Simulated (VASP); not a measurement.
## B6As: electronic free energy of the static lattice less the lowest against volume, fitted and tested on a withheld row

System: B6As, 12 B and 2 As in the cell, space group R-3m. From the study “B6As with r2SCAN: from relaxation to properties”.

Method: r2SCAN; plane waves and PAW (B, As) (VASP 6.6.1). Settings shared by all rows: PAW datasets (B, As), PAW release PBE 64, 6×6×6 k-mesh, ENCUT 420 eV, ISMEAR 0, SIGMA 0.05 eV. Semilocal functionals usually underestimate gaps. Spin-orbit coupling is left out; it would split some degenerate bands. No search among competing phases was made, and a listed structure need not be the one stable at ambient conditions. All values are for a static lattice at zero temperature.

Each row is one run; the cell is scaled evenly and the fractional positions agree within 0.0002.

Computed values, one withheld:

```
volume (Å³/atom)  electronic free energy of the static lattice less the lowest (meV/atom)
          8.6844                                                                    23.39
          8.8691                                                                        ?
          9.0539                                                                     2.49
          9.2387                                                                     0.00
          9.4235                                                                     2.19
          9.6082                                                                     8.65
           9.793                                                                    19.00
```

Q: Choose a law, fit it, and give the withheld electronic free energy of the static lattice less the lowest (volume = 8.8691 Å³/atom).

**Law.** Energy against volume follows the Birch–Murnaghan form, which is a polynomial in the Eulerian strain: third order, a cubic in t = (V/9.2387)^(−2/3) − 1. In symbols, E = c0 + c1 t + c2 t² + c3 t³, with electronic free energy of the static lattice less the lowest in meV/atom.

**Fit.** Least squares on 6 rows gives c0 = -9.1246e-4, c1 = 5.7531, c2 = 13152 and c3 = -2335.93.

```
volume (Å³/atom)          t  computed     fit  computed − fit
          8.6844   0.042111     23.39  23.390           0.000
          9.0539   0.013562      2.49   2.490           0.000
          9.2387          0      0.00  -0.001           0.001
          9.4235  -0.013117      2.19   2.192          -0.002
          9.6082  -0.025805      8.65   8.649           0.001
           9.793    -0.0381     19.00  19.000           0.000
```

The slope vanishes at t = -2.19e-4, so the minimum lies at V = 9.2387 × (1 + t)^(−3/2) = 9.242 Å³/atom. There B = V d²E/dV² = (4/9)(1 + t)² (d²E/dt²) / V = 203 GPa.

Shape and fractional positions are held, so this modulus can lie above that of a cell free to relax.

**Prediction.** At volume = 8.8691 Å³/atom, t = 0.027592, so the law predicts 10.122 meV/atom. The computed value is 10.12 meV/atom, within one unit of its last digit of the prediction. The row lies between fitted rows, so this is an interpolation. The miss is of the size of the rounding of the printed values.

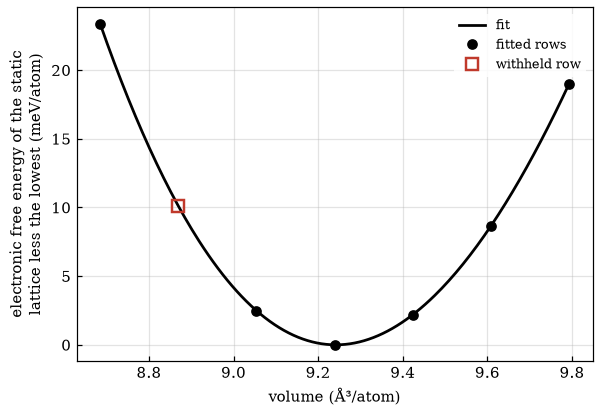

The rows, the fitted law and the withheld row.

Wall times in the study that this comes from, which may hold more runs than are used here (VASP, SCF, r2SCAN, B6As, 14 atoms, k-mesh 6×6×6, cutoff 420 eV): 7 runs, 43 to 47 s each, on 8 MPI ranks of AMD EPYC 9R45 (Zen 5), shared host.

[Lines on the potential files, build, host, timing and source positions are cut from VASP's logs without a mark.]

[Logs are printed without paths, hosts, clocks, repeated set-up lines and the standing remarks that a program may print on its own settings, such as how far it seeks lower states.]

[Hosts, paths, dates, database ids (printed as entryN), source tags and the programs' standing remarks are cut or masked in the printed files.]

[A measured line is paired with the nearest computed mode of its activity, which favours agreement.]

[In band tables of VASP the shares of atoms and orbitals are scaled to a sum of 1 inside the atoms' spheres.]
